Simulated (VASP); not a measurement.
# Bands of In₂Se₃ along high-symmetry lines

In₂Se₃ (space group R3m, No. 160), a = 4.050 Å and c = 28.770 Å. These bands were computed with r²SCAN in VASP (a plane-wave cutoff of 300 eV and 4 × 4 × 4 k-points). Dots are the computed points. Zero is the Fermi level.

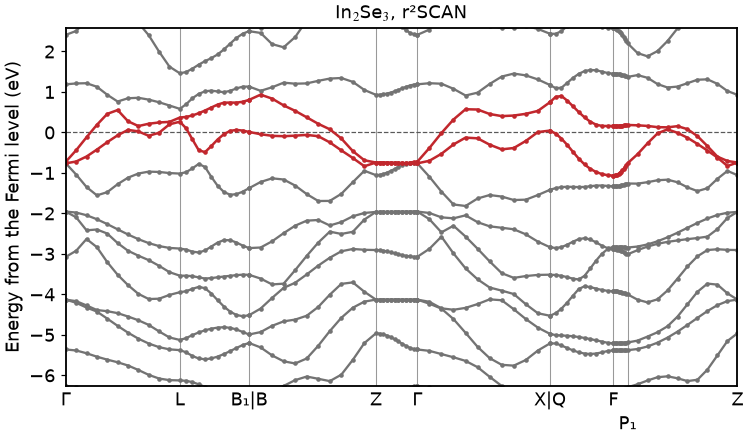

There is no gap: two bands pass through the Fermi level on the path. The lowest of them runs from −1.07 eV at F to 0.26 eV at L. Another, higher up, runs from −0.76 eV between Γ and Z (about 27 % of the way from Γ) to 0.93 eV between B and Z (about 9 % of the way from B). Spin–orbit coupling is left out; with In in the crystal it would split and shift some of these bands, gaps included.

Cost of the run (VASP, SCF and bands, r2SCAN, In2Se3, 5 atoms, k-mesh 4×4×4, cutoff 300 eV): 8.8 min of wall time on 8 MPI ranks of Intel Xeon Platinum 8488C (Sapphire Rapids), shared host.
